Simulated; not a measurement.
Single-point calculation, with input and output: CdS

CdS (R3m, 2 atoms in the cell), computed with DFT PBE, scalar-relativistic, plane waves, PAW, no spin polarisation.

The structure derives from an entry of the Crystallography Open Database. It belongs to a series of runs on one base structure; here: band edges of the strained film's bulk. Figures and captions count atoms from 1; the log counts them from 0 in places.

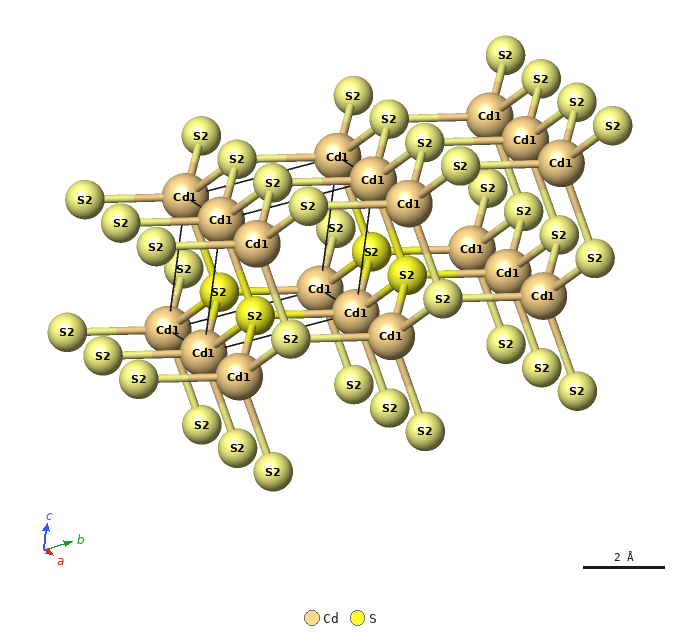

The input geometry (ball-and-stick view of the reduced cell, repeated 2 × 2 × 1, seen slightly off an axis; neighbours outside the cell are drawn fainter; atoms are numbered from 1 in the order of the input). An atom can appear more than once, as a periodic image. Near neighbours in the periodic cell (some may lie outside the picture): Cd has 4 S at 2.57 Å; S has 4 Cd at 2.57 Å.

The input
```yaml
crystal:
  lattice:
    - [4.2144047889, 0.0, -2.8512e-06]
    - [-2.1072023945, 3.649781609, 2.8512e-06]
    - [2.1072000955, -1.2165925423, 3.405952796]
  atoms:
    - { symbol: Cd, position: [0.0006822238, -0.0006822238, -0.0020460829] }
    - { symbol: S, position: [0.7493177762, 0.2506822238, 0.7520460829] }
basis:
  ecutwfc: 420
kpoints:
  mp_grid: { grid: [9, 9, 10] }
  band_path: { path: [VBM, CBM], npoints: 2 }
hamiltonian:
  xc: pbe
scf:
  occupations: { method: gaussian, width: 0.02 }
output:
  forces: true
  stress: true
  eigenvalues: true
```

Machine: 1 thread of Intel Xeon @ 2.50GHz (Skylake/Cascade Lake), 32 GiB of memory available, shared host.

Command:
```bash
dft run input.yaml --threads 1 --pin off --max-ram 2560MiB --backend cpu --events-out ev --progress --plain --runs-dir out
```

Log
```
Warning: the atoms were moved onto the symmetric positions of the space group found under crystal.symmetry.tolerance 1.0e-5 (fractional; no operation is sought that the atoms, as they stand in a round, miss by more than twice it, and no atom is moved by as much as it), and the run uses the moved positions. Before a round's move an operation carried an atom to 2.48e-6 Å from where it should land, the largest such distance. Atom 0 (counting from 0) moved farthest, by 1.43e-6 Å; the longest move in fractions of the cell, of whichever atom, is 0.02 of the tolerance, in 1 round. To run the atoms as typed, lower crystal.symmetry.tolerance until the operations that they miss are no longer found, or set crystal.symmetry.detect: false (a key that needs symmetry detection or time reversal refuses this as the deck is read). The positions used, in the order of the run's atom list: position: [0.0006820276333332894, -0.0006820276333332931, -0.0020460829]; position: [0.7493179723666666, 0.2506820276333333, 0.7520460829]; The lattice was moved too: crystal.lattice misses the space group found at crystal.symmetry.tolerance 1.0e-5 in a digit that the deck types, which is why this is a warning: making the lattice exact moves one of its numbers by a whole unit of that number's last typed decimal, or more. The operation that it misses by the most changes a squared length by the fraction 2.70e-6. The run uses the lattice that is a stretch of the typed one, with no rotation, onto the one that keeps every operation to a double's rounding (on a very oblique basis the stretch itself rounds by more); the deck's lattice vector that moved farthest moved by 3.27e-6 Å. To run the lattice as typed, set crystal.symmetry.detect: false, as for the atoms. crystal.lattice made exact, in Å and degrees: [[4.214404788890138, 2.8867488480160613e-11, -3.271021497519466e-9], [-2.107202394470069, 3.6497816089952204, 3.2401366791337968e-9], [2.1072023970969433, -1.2165938711528785, 3.405954694630648]]. Pasted over the deck's crystal.lattice, beside positions in fractional coordinates, it runs the same cell (given as lengths and angles, that cell in the form's own orientation, a rigid turn of the misfit's size from the one run here, for which a checkpoint.post_process_only pass over this run's state can be refused: where this run relaxes nothing, give such a pass this deck's own crystal.lattice, as typed; behind a relaxation, as crystal.lattice, the state's own cell, identity.cell in its checkpoint.json), and a matrix so pasted ends this notice, except on a very skew basis of the lattice, where the rounding of the pasted numbers themselves can read as a misfit: the cell is then moved again, and that move is told again. The lattice as run is in this notice's lattice.as_run_ang field (Run.prep()["deck_notices"] in Python, the deck_notice line of an events file, deck_notices of dft run --dry-run=json, or deck_notices in record.json in the deck's checkpoint.write directory).
Warning: crystal.symmetry: narrowed to the stabiliser of the k-point mesh — unitary ops 6 → 2; excluded 4 operations that carry a point of the 9×9×10 mesh (shift [0, 0, 0]) off the mesh (the run samples exactly the mesh kpoints.mp_grid names, as under crystal.symmetry.detect: false, and its converged state has the mesh's symmetry, not the crystal's; ε∞, the Born charges and the force constants of a linear response (`dielectric:` by the response, `phonons.method: dfpt`) are averaged over those of the crystal's operations that the state keeps within a tolerance, where `mesh_tensors`, `unaveraged_element` or `gamma_mean_max_change_ev_ang2` stands beside them; a row that `dielectric.field_direction` solves alone is averaged likewise, with nothing beside; a Γ-centred mesh of equal divisions is mapped onto itself by every operation and keeps the whole group, as does a half-shifted one under kpoints.further_shifts: images)
Engine: dft, x86_64-unknown-linux-gnu
Pseudopotentials: kind: paw
Pseudopotential: Cd, paw, valence charge 20, recommended cutoff 420 eV (normal), Cd.paw
Pseudopotential: S, paw, valence charge 6, recommended cutoff 420 eV (normal), S.paw
Functional definition: PBE
  parameter kappa = 0.804
  parameter beta = 0.06672455060314922
  exchange = pbe_x(kappa = kappa, mu = beta*pi^2/3)
  correlation = pbe_c(beta = beta)
Crystal: 2 atoms, lattice volume = 52.389 Å³
Basis set: ecut = 420 eV, 989 PW (Γ), exchange–correlation on 60×60×60 points (8 copies of the dense FFT grid, shifted against one another)
Bands: 17, of which v1, the nominal top of the filled ones, is band 13 counted from 1 (12 counted from 0)
Symmetry: 2 space group operations
k-points: 230 of 810 (time reversal used)
Non-local potential: Cd, projectors of the file, l = 0: 3, l = 1: 2, l = 2: 2, l = 3: 1
Non-local potential: S, projectors of the file, l = 0: 2, l = 1: 2, l = 2: 2
PAW form: soft (Blöchl's): semilocal exchange-correlation on the pseudo side does not see the compensation charge
PAW one-centre angular grid: Cd, 590 points (default); XC on 64 Gauss nodes
PAW one-centre angular grid: S, 110 points (default); XC on 64 Gauss nodes
Initial density: superposition of atomic densities (neutral atoms: chi_scale 0, normalization atom), corrected by the library's trained network
Initial wavefunctions: pseudopotential atomic-orbital guess
Functional: x = pbe(κ = 0.804, μ = 0.2195149727645171), c = pbe(β = 0.06672455060314922)
SCF iter   1: F=—  HF=-9157.827075 eV  |F-HF|=—  |Δ(HF+E_count)|=         —  Δρ=6.10e-4  dr2=3.35e-4  ethr=1.77e-3  ⟨swp⟩=5.9  Hψ=20209  notcnv=0
preconditioner: auto → none  [insulator: Δε(μ)=0.995 eV  Ē_g=12.145 eV  σ=0.020 eV  W_gap=1.00  n_scr=14 (ndim 8)  ℏωp=21.8 eV  f_vac=0.145  D(μ)=0.00/eV (n_scr^D=0)  ε∞_Penn≈4.2]
SCF iter   2: F=—  HF=-9157.827691 eV  |F-HF|=—  |Δ(HF+E_count)|=   6.16e-4  Δρ=3.37e-4  dr2=3.70e-5  ethr=1.29e-6  ⟨swp⟩=3.1  Hψ=10504  notcnv=0
SCF iter   3: F=—  HF=-9157.827703 eV  |F-HF|=—  |Δ(HF+E_count)|=   1.20e-5  Δρ=1.16e-4  dr2=3.59e-6  ethr=1.42e-7  ⟨swp⟩=2.0  Hψ=5868  notcnv=0
SCF iter   4: F=—  HF=-9157.827720 eV  |F-HF|=—  |Δ(HF+E_count)|=   1.78e-5  Δρ=3.87e-5  dr2=3.71e-7  ethr=1.38e-8  ⟨swp⟩=2.0  Hψ=5980  notcnv=0
iter 5 did not close the SCF: its close was put off for the readings that it lacked (scf_convergence_deferred on its scf_iter line)
SCF iter   5: F=-9157.827723 eV  HF=-9157.827723 eV  |F-HF|=5.09e-8  |Δ(HF+E_count)|=   2.56e-6  Δρ=4.98e-6  dr2=1.45e-8  ethr=1.43e-9  ⟨swp⟩=2.0  Hψ=5980  notcnv=0
SCF iter   6: F=-9157.827723 eV  HF=-9157.827723 eV  |F-HF|=1.16e-9  |Δ(HF+E_count)|=   6.01e-8  Δρ=1.92e-6  dr2=1.59e-9  ethr=5.56e-11  ⟨swp⟩=2.0  Hψ=13778  notcnv=0
SCF 1 converged in 6 iterations: F = -9157.827723 eV  dr2 = 1.59e-9
  greatest PAW one-centre occupation: 1.000 electrons in one spin orbital (limit 2), on the Cd atom at site 0 (counted from 0), in its partial waves of l = 0
```

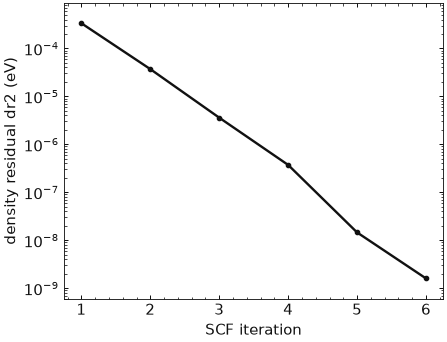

Convergence of the self-consistent field: density residual dr2 against the SCF iteration. The residual falls at every step.

```
NSCF: frozen V_eff on 68 k-points
NSCF: frozen V_eff on 68 k-points
NSCF: frozen V_eff on 50 k-points
NSCF: frozen V_eff on 5 k-points
NSCF: frozen V_eff on 5 k-points
NSCF: frozen V_eff on 5 k-points
NSCF: frozen V_eff on 5 k-points
NSCF: frozen V_eff on 5 k-points
NSCF: frozen V_eff on 3 k-points
SCF converged after 6 iterations
Free energy (F): -9157.827723 eV
Harris-Foulkes:  -9157.827723 eV  (|F-HF|=1.16e-9)
Internal energy: -9157.827723 eV  (E = F + TS)
E sigma→0 (E₀):  -9157.827723 eV
Fermi energy:    6.689769 eV
--- Per-component energies (eV) ---
  E_band       = -522.577579
  E_kinetic    = 610.678746
  E_local      = -4092.627253  (includes V_loc(G=0)·N_el)
  E_nonlocal   = 62.206431
  E_hartree    = 1875.537484
  E_xc         = -273.315128
  E_vxc        = -308.317301  (∫ρ·V_xc dr)
  E_paw        = -4683.924854  (= ΣΔE_a)
  E_vpaw       = -545.592160  (= ΣTr[D̂ρ^β])
  E_aug_tail   = 0.000015  (compensation charges beyond the density's cutoff)
  E_ewald      = -2656.383164
  E_smearing   = -0.000000  (= −TS)
  E_closure    = -0.000000  (closes the sum)
  Σ components = -9157.827723   (vs F -9157.827723, Δ=0.00e0)
--- Forces (eV/Å), atoms counted from 1 ---
  atom   1  Cd     0.00000740    -0.00000427    -0.00139267
  atom   2  S     -0.00000704     0.00000406     0.00139424
  max |Σ_I F_I| component: 1.56e-6 eV/Å
--- Stress (GPa, compression-positive) ---
       -0.528932       0.000005      -0.000007
        0.000005      -0.528926       0.000004
       -0.000007       0.000004       0.005184
  P = ⅓ Tr σ = -0.3509 GPa (-3.509 kbar)
--- Band table (eV; the first three rows and the last of 230) ---
  k-point 0: bands = ["-95.0427", "-56.1145", "-56.1138", "-56.1138", "-5.8821", "-1.3785", "-1.3785", "-1.3744", "-0.9675", "-0.9675", "6.1532", "6.1532", "6.1885", "7.1910", "12.6581", "12.6581", "12.7775"]
  k-point 1: bands = ["-95.0427", "-56.1145", "-56.1138", "-56.1138", "-5.8456", "-1.3655", "-1.3655", "-1.3421", "-0.9683", "-0.9683", "5.4687", "6.0801", "6.0801", "7.8130", "12.5559", "12.7835", "12.7835"]
  k-point 2: bands = ["-95.0427", "-56.1147", "-56.1138", "-56.1138", "-5.7495", "-1.3335", "-1.3335", "-1.2337", "-0.9672", "-0.9672", "4.3799", "5.8979", "5.8979", "8.5538", "12.3390", "13.0400", "13.0400"]
  k-point 229: bands = ["-95.0426", "-56.1148", "-56.1141", "-56.1140", "-5.3877", "-1.1802", "-1.0854", "-1.0810", "-0.9007", "-0.5428", "2.4642", "4.3272", "4.4996", "9.9740", "10.6395", "14.9808", "16.1382"]
```

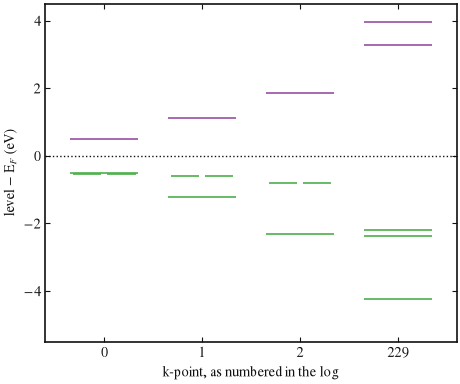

Kohn–Sham levels near the Fermi level (dotted) at the few k-points that the log prints; levels within 0.02 eV of each other stand side by side. Among these points the highest filled and lowest empty levels are 1.00 eV apart, which is the gap on the mesh.

Key numbers

| quantity | value |
| --- | --- |
| outcome | converged |
| space group (tolerance 0.01 Å) | R3m (160) |
| electrons treated | 26 |
| free energy | −9157.8277 eV |
| Fermi energy | 6.690 eV |
| gap on the k-point mesh | 1.00 eV |
| gap on the band path | 1.00 eV |
| pressure | −0.35 GPa |
| largest force (length of the vector) | 0.001 eV/Å |
| wall time | 19 s |
| peak memory | 0.53 GiB |

The program warns: the structure was made exactly symmetric; the k-point mesh lowers the symmetry that the run can use.
